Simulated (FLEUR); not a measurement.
# Magnetic state of FeClO from several starts, part 2 of 3

A self-consistent run ends on one state, which hangs on the start. Several orders of FeClO are started in FLEUR and their energies compared.

FLEUR MaX-R8.1; PBE with U = 4.5 eV on Fe d; all-electron FLAPW, Dirac cores, scalar-relativistic bands.

So far, largest spin moment in the muffin-tin sphere (μB): step 2 (start 1: ferro ++) 4.19.

The database entry behind the starting cell differs from later determinations by our own check (an axis about 3.3 % short against later determinations), so it need not match the best structure at ambient conditions.

### 3. Run 2 (antiferro +-)

Reversing part of the moments tests the sign of the couplings between them.

inp.xml

```
<?xml version="1.0" encoding="UTF-8" standalone="no"?>
<fleurInput fleurInputVersion="0.39">
   <comment>
      FeClO
   </comment>
   <calculationSetup>
      <cutoffs Kmax="4.4" Gmax="13.2" GmaxXC="13.2" numbands="0"/>
      <scfLoop itmax="120" minDistance="0.0001" maxIterBroyd="15" imix="Anderson" alpha="0.05" precondParam="0.0" spinf="2.0" sdNocoIR="T"/>
      <coreElectrons ctail="T" frcor="F" kcrel="0" coretail_lmax="0"/>
      <xcFunctional name="pbe" relativisticCorrections="F"/>
      <magnetism jspins="2"/>
      <soc l_soc="F" theta="0.0" phi="0.0" spav="F"/>
      <expertModes spex="0" secvar="F"/>
      <geometryOptimization l_f="F" forcealpha="1.0" forcemix="BFGS" epsdisp="0.00001" epsforce="0.00001"/>
      <ldaU l_linMix="F" mixParam="0.05" spinf="1.0"/>
   </calculationSetup>
   <cell>
      <bzIntegration valenceElectrons="58.0" mode="hist" fermiSmearingEnergy="0.00183747">
         <kPointListSelection listName="default-1"/>
         <xi:include xmlns:xi="http://www.w3.org/2001/XInclude" href="kpts.xml"> </xi:include>
      </bzIntegration>
      <xi:include xmlns:xi="http://www.w3.org/2001/XInclude" href="sym.xml"> </xi:include>
      <bulkLattice scale="1.0">
         <bravaisMatrix>
            <row-1>    6.2360962111799996     0.0000000000000000     0.0000000000000000</row-1>
            <row-2>    0.0000000000000000     7.0864729672499998     0.0000000000000000</row-2>
            <row-3>    0.0000000000000000     0.0000000000000000    14.4564048531899996</row-3>
         </bravaisMatrix>
      </bulkLattice>
   </cell>
   <atomSpecies>
      <species name="Iron (Fe) 4.001" element="Fe" atomicNumber="26">
         <mtSphere radius="2.21" gridPoints="731" logIncrement="0.017"/>
         <atomicCutoffs lmax="8" lnonsphr="6"/>
         <electronConfig flipSpins="F">
            <coreConfig>(1s1/2) (2s1/2) (2p1/2) (2p3/2)</coreConfig>
            <valenceConfig>(3s1/2) (3p1/2) (3p3/2) (4s1/2) (3d3/2) (3d5/2)</valenceConfig>
            <stateOccupation state="(3d3/2)" spinUp="2.0" spinDown="0.4"/>
            <stateOccupation state="(3d5/2)" spinUp="3.0" spinDown="0.6"/>
         </electronConfig>
         <energyParameters s="4" p="4" d="3" f="4"/>
         <ldaU l="2" U="4.5" J="0.0" l_amf="F"/>
         <lo type="SCLO" l="0" n="3" eDeriv="0"/>
         <lo type="SCLO" l="1" n="3" eDeriv="0"/>
      </species>
      <species name="Iron (Fe) -4.001" element="Fe" atomicNumber="26">
         <mtSphere radius="2.21" gridPoints="731" logIncrement="0.017"/>
         <atomicCutoffs lmax="8" lnonsphr="6"/>
         <electronConfig flipSpins="F">
            <coreConfig>(1s1/2) (2s1/2) (2p1/2) (2p3/2)</coreConfig>
            <valenceConfig>(3s1/2) (3p1/2) (3p3/2) (4s1/2) (3d3/2) (3d5/2)</valenceConfig>
            <stateOccupation state="(3d3/2)" spinUp="0.4" spinDown="2.0"/>
            <stateOccupation state="(3d5/2)" spinUp="0.6" spinDown="3.0"/>
         </electronConfig>
         <energyParameters s="4" p="4" d="3" f="4"/>
         <ldaU l="2" U="4.5" J="0.0" l_amf="F"/>
         <lo type="SCLO" l="0" n="3" eDeriv="0"/>
         <lo type="SCLO" l="1" n="3" eDeriv="0"/>
      </species>
      <species name="Chlorine (Cl)" element="Cl" atomicNumber="17">
         <mtSphere radius="2.01" gridPoints="665" logIncrement="0.017"/>
         <atomicCutoffs lmax="8" lnonsphr="6"/>
         <electronConfig flipSpins="F">
            <coreConfig>(1s1/2) (2s1/2) (2p1/2) (2p3/2)</coreConfig>
            <valenceConfig>(3s1/2) (3p1/2) (3p3/2)</valenceConfig>
            <stateOccupation state="(3p1/2)" spinUp="0.833333" spinDown="0.833333"/>
            <stateOccupation state="(3p3/2)" spinUp="1.666667" spinDown="1.666667"/>
         </electronConfig>
         <energyParameters s="3" p="3" d="3" f="4"/>
      </species>
      <species name="Oxygen (O)" element="O" atomicNumber="8">
         <mtSphere radius="1.25" gridPoints="415" logIncrement="0.025"/>
         <atomicCutoffs lmax="6" lnonsphr="4"/>
         <electronConfig flipSpins="F">
            <coreConfig>(1s1/2)</coreConfig>
            <valenceConfig>(2s1/2) (2p1/2) (2p3/2)</valenceConfig>
            <stateOccupation state="(2p1/2)" spinUp="0.666667" spinDown="0.666667"/>
            <stateOccupation state="(2p3/2)" spinUp="1.333333" spinDown="1.333333"/>
         </electronConfig>
         <energyParameters s="2" p="2" d="3" f="4"/>
      </species>
   </atomSpecies>
   <atomGroups>
      <atomGroup species="Iron (Fe) 4.001">
         <relPos label="                   1">.0000000000 1.000/2.000 .0970000000</relPos>
         <force calculate="T" relaxXYZ="TTT"/>
      </atomGroup>
      <atomGroup species="Iron (Fe) -4.001">
         <relPos label="                   2">1.000/2.000 .0000000000 -.0970000000</relPos>
         <force calculate="T" relaxXYZ="TTT"/>
      </atomGroup>
      <atomGroup species="Chlorine (Cl)">
         <relPos label="                   3">1.000/2.000 1.000/2.000 .3050000000</relPos>
         <force calculate="T" relaxXYZ="TTT"/>
      </atomGroup>
      <atomGroup species="Chlorine (Cl)">
         <relPos label="                   4">.0000000000 .0000000000 -.3050000000</relPos>
         <force calculate="T" relaxXYZ="TTT"/>
      </atomGroup>
      <atomGroup species="Oxygen (O)">
         <relPos label="                   5">1.000/2.000 1.000/2.000 -.0830000000</relPos>
         <force calculate="T" relaxXYZ="TTT"/>
      </atomGroup>
      <atomGroup species="Oxygen (O)">
         <relPos label="                   6">.0000000000 .0000000000 .0830000000</relPos>
         <force calculate="T" relaxXYZ="TTT"/>
      </atomGroup>
   </atomGroups>
   <output dos="F" band="F" slice="F">
      <bandDOS minEnergy="-.5*Htr" maxEnergy="0.5*Htr" sigma="0.015" storeEVData="T"/>
      <plotting iplot="0" polar="F">
         <plot TwoD="T" vec1="  1.0  0.0  0.0" vec2="  0.0  1.0  0.0" vec3="  0.0  0.0  1.0" zero="  0.0  0.0  0.0" file="plot"/>
      </plotting>
      <moessbauerParams electricFieldGradient="F" isomerShift="F" coreHyperfine="F" valenceHyperfine="F"/>
   </output>
</fleurInput>
```

crystal.txt

```
FeClO
&input film=F cartesian=F /
3.30000000000  0.00000000000  0.00000000000
0.00000000000  3.75000000000  0.00000000000
0.00000000000  0.00000000000  7.65000000000
1.8897261246
1.0 1.0 1.0

6
26 0.00000000000  0.50000000000  0.09700000000 : 4.001
26 0.50000000000  0.00000000000  0.90300000000 : -4.001
17 0.50000000000  0.50000000000  0.30500000000
17 0.00000000000  0.00000000000  0.69500000000
8 0.50000000000  0.50000000000  0.91700000000
8 0.00000000000  0.00000000000  0.08300000000

&kpt div1=8 div2=6 div3=4 gamma=T /
```

Started as:

```sh
> OMP_NUM_THREADS=1 inpgen -f crystal.txt > inpgen.log  # inp.xml is then edited as shown
> OMP_NUM_THREADS=1 mpirun -n 4 fleur_MPI > fleur.log
```

What it wrote:

```text
[banner, memory and clock lines left out]
Welcome to FLEUR        (www.flapw.de)
      MaX-Release 8.1          (www.max-centre.eu)

 ========== k-point set info ==========
 Selected k-point list: default-1
 k-point list type: mesh
 8 x 6 x 4
 Number of k points: 60

 ------------Calculation Setup---------------------------
 Number of PE/node        :            4
 Number of OMP-threads    :            1
 k-points in parallel     :            4
 pe's per k-point         :            1
 No of k-point loops      :           15
 Eigenvalue solver        :       lapack
 Number of basis functions:          984
 Approximate size of matrices (H+S) per k-point:         0.029 GB
 no density matrix found ... skipping LDA+U
 Reset of history
 Iteration:     1   Distance:      20.27476170 me/bohr^3
 Iteration:     2   Distance:      18.36582841 me/bohr^3
 Iteration:     3   Distance:      15.44475493 me/bohr^3
 Iteration:     4   Distance:       9.16240097 me/bohr^3
 Iteration:     5   Distance:      10.74469072 me/bohr^3
 Iteration:     6   Distance:       3.19752271 me/bohr^3
 Iteration:     7   Distance:       1.43313532 me/bohr^3
 Iteration:     8   Distance:       1.39045968 me/bohr^3
 Iteration:     9   Distance:       0.67845856 me/bohr^3
 Iteration:    10   Distance:       0.42603214 me/bohr^3
 Iteration:    11   Distance:       0.17657557 me/bohr^3
 Iteration:    12   Distance:       0.18099079 me/bohr^3
 Iteration:    13   Distance:       0.04506176 me/bohr^3
 Iteration:    14   Distance:       0.03959258 me/bohr^3
 Iteration:    15   Distance:       0.01695817 me/bohr^3
 Iteration:    16   Distance:       0.00761428 me/bohr^3
 Iteration:    17   Distance:       0.00739282 me/bohr^3
 Iteration:    18   Distance:       0.00582976 me/bohr^3
 Iteration:    19   Distance:       0.00306918 me/bohr^3
 Iteration:    20   Distance:       0.00110967 me/bohr^3
 Iteration:    21   Distance:       0.00056893 me/bohr^3
 Iteration:    22   Distance:       0.00057370 me/bohr^3
 Iteration:    23   Distance:       0.00018954 me/bohr^3
 Iteration:    24   Distance:       0.00010502 me/bohr^3
 Iteration:    25   Distance:       0.00005137 me/bohr^3

 ********************************************************************
 Run finished successfully
 Stop message:
   all done
 ********************************************************************

--- out.xml (last complete iteration) ---
<iteration numberForCurrentRun="   25" overallNumber="   25">
         [... left out ...]
         <bandgap value="1.1385076222" units="eV"/>
         <sumValenceSingleParticleEnergies value="-38.9120709985" units="Htr"/>
         <FermiEnergy value="0.1501844956" units="Htr"/>
         <valenceDensity>
            <mtCharges spin="1">
               <mtCharge atomType="1" total="9.2663758" s="1.1606622" p="3.1925762" d="4.8664695" f="0.0348752"/>
               <mtCharge atomType="2" total="5.0967542" s="1.1335808" p="3.1676155" d="0.7480681" f="0.0354759"/>
               <mtCharge atomType="3" total="2.6795242" s="0.7998974" p="1.8621651" d="0.0146421" f="0.0020974"/>
               <mtCharge atomType="4" total="2.4717318" s="0.7923272" p="1.6656784" d="0.0123113" f="0.0010924"/>
               <mtCharge atomType="5" total="1.9388400" s="0.6102138" p="1.3270840" d="0.0013296" f="0.0001881"/>
               <mtCharge atomType="6" total="1.9799677" s="0.6174341" p="1.3598026" d="0.0024120" f="0.0002673"/>
            </mtCharges>
            <mtCharges spin="2">
               <mtCharge atomType="1" total="5.0967435" s="1.1335788" p="3.1676137" d="0.7480611" f="0.0354760"/>
               <mtCharge atomType="2" total="9.2663734" s="1.1606615" p="3.1925750" d="4.8664692" f="0.0348750"/>
               <mtCharge atomType="3" total="2.4717288" s="0.7923269" p="1.6656758" d="0.0123112" f="0.0010924"/>
               <mtCharge atomType="4" total="2.6795279" s="0.7998975" p="1.8621687" d="0.0146419" f="0.0020974"/>
               <mtCharge atomType="5" total="1.9799825" s="0.6174345" p="1.3598169" d="0.0024120" f="0.0002673"/>
               <mtCharge atomType="6" total="1.9388515" s="0.6102144" p="1.3270950" d="0.0013295" f="0.0001881"/>
            </mtCharges>
            <spinDependentCharge spin="1" total="29.0000000" interstitial="5.5668063" mtSpheres="23.4331937"/>
            <spinDependentCharge spin="2" total="29.0000000" interstitial="5.5667923" mtSpheres="23.4332077"/>
            <totalCharge value="58.0000000000"/>
         </valenceDensity>
         [... left out ...]
         <magneticMomentsInMTSpheres units="muBohr">
            <globalMagMoment atomType="1" vec="0.00000   0.00000   4.16963"/>
            <localMagMoment atomType="1" vec="0.00000   0.00000   4.16963"/>
            <globalMagMoment atomType="2" vec="0.00000   0.00000  -4.16962"/>
            <localMagMoment atomType="2" vec="0.00000   0.00000  -4.16962"/>
            <globalMagMoment atomType="3" vec="0.00000   0.00000   0.20780"/>
            <localMagMoment atomType="3" vec="0.00000   0.00000   0.20780"/>
            <globalMagMoment atomType="4" vec="0.00000   0.00000  -0.20780"/>
            <localMagMoment atomType="4" vec="0.00000   0.00000  -0.20780"/>
            <globalMagMoment atomType="5" vec="0.00000   0.00000  -0.04114"/>
            <localMagMoment atomType="5" vec="0.00000   0.00000  -0.04114"/>
            <globalMagMoment atomType="6" vec="0.00000   0.00000   0.04112"/>
            <localMagMoment atomType="6" vec="0.00000   0.00000   0.04112"/>
         </magneticMomentsInMTSpheres>
         [... left out ...]
         <totalEnergy value="    -3618.9503660135" units="Htr">
            <sumOfEigenvalues value="    -2080.6612095867">
               <coreElectrons value="-2041.7491385882"/>
               <valenceElectrons value="-38.9120709985"/>
            </sumOfEigenvalues>
            <densityCoulombPotentialIntegral value="-5498.7317033699"/>
            <densityEffectivePotentialIntegral value="-5739.0503267704"/>
            <chargeDenXCDenIntegral value="-185.5034291598"/>
            <FockExchangeEnergyValence value="0.0000000000"/>
            <FockExchangeEnergyCore value="0.0000000000"/>
         [... left out ...]
            <dftUCorrection value="-0.8086314776"/>
            <tkbTimesEntropy value="0.0000000000"/>
            <freeEnergy value="-3618.9503660135"/>
            <extrapolationTo0K value="-3618.9503660135"/>
         </totalEnergy>
         [... left out ...]
         <ldaUDensityMatrixConvergence>
            <distance spin="1" distance="0.000002"/>
            <distance spin="2" distance="0.000003"/>
         </ldaUDensityMatrixConvergence>
         <densityConvergence units="me/bohr^3">
            <chargeDensity spin="1" distance="0.0000294724"/>
            <chargeDensity spin="2" distance="0.0000399605"/>
            <overallChargeDensity distance="0.0000513719"/>
            <spinDensity distance="0.0000478734"/>
         </densityConvergence>
      </iteration>
```

The job ended after 4.8 min (4 MPI ranks of AMD EPYC 9R45, shared host; peak memory 0.63 GiB).

Spin moment in the muffin-tin sphere by atom:

| atom | spin moment in the muffin-tin sphere (μB) |
| --- | --- |
| Fe1 | 4.17 |
| Fe2 | -4.17 |
| Cl3 | 0.21 |
| Cl4 | -0.21 |
| O5 | -0.04 |
| O6 | 0.04 |

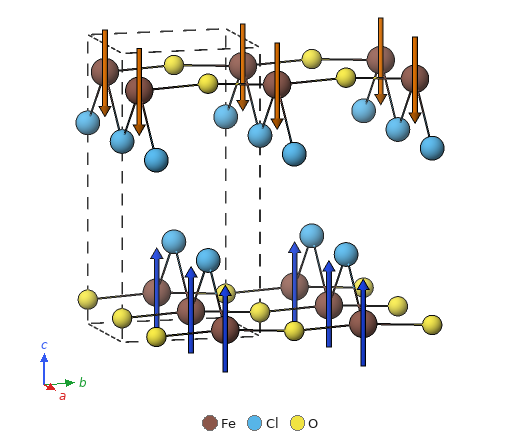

Spin moment in the muffin-tin sphere as arrows, the longest 4.17 μB. Up and down stand for the sign. Arrows give size and sign along the axis of quantisation, drawn up and down the page. The two directions have two colours. 2×2×1 cells are drawn. Some periodic images of atoms are drawn too.

Read from the output:

```
free energy                                                       : -98476.6562 eV
program's band gap on this mesh (in a metal only a level spacing) : 1.139 eV
magnetization                                                     : 0 μB
final state                                                       : antiferromagnetic
```

It lies 4.99 meV a seeded atom under the first start, and its largest moment is 4.17 μB against 4.19 μB.

### 4. Order 3, typed as antiferro q=(1/2,0,0) +-+-

Another pattern of signs weighs the neighbour shells otherwise.

The cell is doubled to 12 atoms to hold this order. The mesh is halved along the doubled vector, so that both cells sample the same points. The k list default-1 (kpts.xml, not shown) is a Γ-centred 4×6×4 mesh.

Changes to inp.xml since step 3:

```diff
@@ -17,3 +17,3 @@
    <cell>
-      <bzIntegration valenceElectrons="58.0" mode="hist" fermiSmearingEnergy="0.00183747">
+      <bzIntegration valenceElectrons="116.0" mode="hist" fermiSmearingEnergy="0.00183747">
          <kPointListSelection listName="default-1"/>
@@ -24,3 +24,3 @@
          <bravaisMatrix>
-            <row-1>    6.2360962111799996     0.0000000000000000     0.0000000000000000</row-1>
+            <row-1>   12.4721924223599991     0.0000000000000000     0.0000000000000000</row-1>
             <row-2>    0.0000000000000000     7.0864729672499998     0.0000000000000000</row-2>
@@ -84,3 +84,4 @@
       <atomGroup species="Iron (Fe) 4.001">
-         <relPos label="                   1">.0000000000 1.000/2.000 .0970000000</relPos>
+         <relPos label="                   1">-1.000/8.000 1.000/4.000 .0970000000</relPos>
+         <relPos label="                   3">1.000/8.000 -1.000/4.000 -.0970000000</relPos>
          <force calculate="T" relaxXYZ="TTT"/>
@@ -88,3 +89,4 @@
       <atomGroup species="Iron (Fe) -4.001">
-         <relPos label="                   2">1.000/2.000 .0000000000 -.0970000000</relPos>
+         <relPos label="                   2">3.000/8.000 1.000/4.000 .0970000000</relPos>
+         <relPos label="                   4">-3.000/8.000 -1.000/4.000 -.0970000000</relPos>
          <force calculate="T" relaxXYZ="TTT"/>
@@ -92,3 +94,4 @@
       <atomGroup species="Chlorine (Cl)">
-         <relPos label="                   3">1.000/2.000 1.000/2.000 .3050000000</relPos>
+         <relPos label="                   5">1.000/8.000 1.000/4.000 .3050000000</relPos>
+         <relPos label="                   7">-1.000/8.000 -1.000/4.000 -.3050000000</relPos>
          <force calculate="T" relaxXYZ="TTT"/>
@@ -96,3 +99,4 @@
       <atomGroup species="Chlorine (Cl)">
-         <relPos label="                   4">.0000000000 .0000000000 -.3050000000</relPos>
+         <relPos label="                   6">-3.000/8.000 1.000/4.000 .3050000000</relPos>
+         <relPos label="                   8">3.000/8.000 -1.000/4.000 -.3050000000</relPos>
          <force calculate="T" relaxXYZ="TTT"/>
@@ -100,3 +104,4 @@
       <atomGroup species="Oxygen (O)">
-         <relPos label="                   5">1.000/2.000 1.000/2.000 -.0830000000</relPos>
+         <relPos label="                   9">1.000/8.000 1.000/4.000 -.0830000000</relPos>
+         <relPos label="                  11">-1.000/8.000 -1.000/4.000 .0830000000</relPos>
          <force calculate="T" relaxXYZ="TTT"/>
@@ -104,3 +109,4 @@
       <atomGroup species="Oxygen (O)">
-         <relPos label="                   6">.0000000000 .0000000000 .0830000000</relPos>
+         <relPos label="                  10">-3.000/8.000 1.000/4.000 -.0830000000</relPos>
+         <relPos label="                  12">3.000/8.000 -1.000/4.000 .0830000000</relPos>
          <force calculate="T" relaxXYZ="TTT"/>
```

crystal.txt

```
FeClO
&input film=F cartesian=F /
6.60000000000  0.00000000000  0.00000000000
0.00000000000  3.75000000000  0.00000000000
0.00000000000  0.00000000000  7.65000000000
1.8897261246
1.0 1.0 1.0

12
26 0.00000000000  0.50000000000  0.09700000000 : 4.001
26 0.50000000000  0.50000000000  0.09700000000 : -4.001
26 0.25000000000  0.00000000000  0.90300000000 : 4.001
26 0.75000000000  0.00000000000  0.90300000000 : -4.001
17 0.25000000000  0.50000000000  0.30500000000
17 0.75000000000  0.50000000000  0.30500000000
17 0.00000000000  0.00000000000  0.69500000000
17 0.50000000000  0.00000000000  0.69500000000
8 0.25000000000  0.50000000000  0.91700000000
8 0.75000000000  0.50000000000  0.91700000000
8 0.00000000000  0.00000000000  0.08300000000
8 0.50000000000  0.00000000000  0.08300000000

&kpt div1=4 div2=6 div3=4 gamma=T /
```

What it wrote:

```text
[banner, memory and clock lines left out]
Welcome to FLEUR        (www.flapw.de)
      MaX-Release 8.1          (www.max-centre.eu)

 ========== k-point set info ==========
 Selected k-point list: default-1
 k-point list type: mesh
 4 x 6 x 4
 Number of k points: 40

 [... set-up left out ...]
 no density matrix found ... skipping LDA+U
 Reset of history
 Iteration:     1   Distance:      19.71612803 me/bohr^3
 Iteration:     2   Distance:      18.30574756 me/bohr^3
 Iteration:     3   Distance:      15.38114240 me/bohr^3
 Iteration:     4   Distance:       8.31966604 me/bohr^3
[...]
[... left out ...]
            <freeEnergy value="-7237.9056392693"/>
            <extrapolationTo0K value="-7237.9056392693"/>
         </totalEnergy>
         [... left out ...]
         <ldaUDensityMatrixConvergence>
            <distance spin="1" distance="0.000005"/>
            <distance spin="2" distance="0.000005"/>
         </ldaUDensityMatrixConvergence>
         <densityConvergence units="me/bohr^3">
            <chargeDensity spin="1" distance="0.0000534997"/>
            <chargeDensity spin="2" distance="0.0000534988"/>
            <overallChargeDensity distance="0.0000676518"/>
            <spinDensity distance="0.0000828969"/>
         </densityConvergence>
      </iteration>
```

It took 6.9 min on 4 MPI ranks; peak memory 1.1 GiB.

Spin moment in the muffin-tin sphere by atom:

| atom | spin moment in the muffin-tin sphere (μB) |
| --- | --- |
| Fe1 | 4.15 |
| Fe2 | -4.15 |
| Fe3 | 4.15 |
| Fe4 | -4.15 |
| Cl5 | -0.01 |
| Cl6 | 0.01 |
| Cl7 | -0.01 |
| Cl8 | 0.01 |
| O9 | 0.17 |
| O10 | -0.17 |
| O11 | 0.17 |
| O12 | -0.17 |

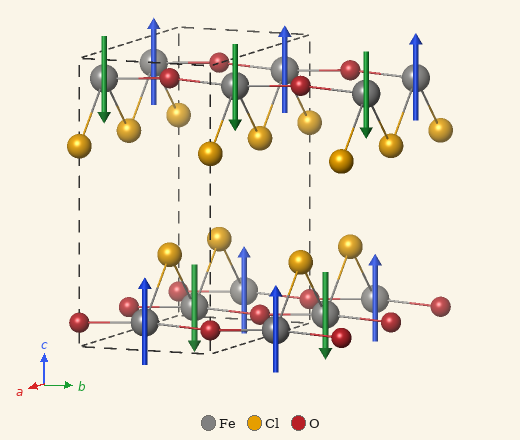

Spin moment in the muffin-tin sphere as arrows, the longest 4.15 μB. Up and down stand for the sign. Arrows give size and sign along the axis of quantisation, drawn up and down the page. The two directions have two colours. 1×2×1 cells are drawn. Some periodic images of atoms are drawn too.

Numbers from this step:

```
free energy                                                       : -196953.4460 eV
program's band gap on this mesh (in a metal only a level spacing) : 1.099 eV
magnetization                                                     : 0 μB
final state                                                       : antiferromagnetic
```

It lies 38.4 meV a seeded atom under the first start, and its largest moment is 4.15 μB against 4.19 μB.

[end of part 2 of 3]

[Logs and program files are shortened in this print: banners, set-up blocks, solver, clock and traceback lines can be left out without a mark of their own.]

[Logs are printed without paths, hosts, clocks, repeated set-up lines and the standing remarks that a program may print on its own settings, such as how far it seeks lower states.]

[Hosts, paths, dates, database ids (printed as entryN), source tags and the programs' standing remarks are cut or masked in the printed files.]

[Where a cell is said to come from a database of computed structures, the database is the Materials Project.]
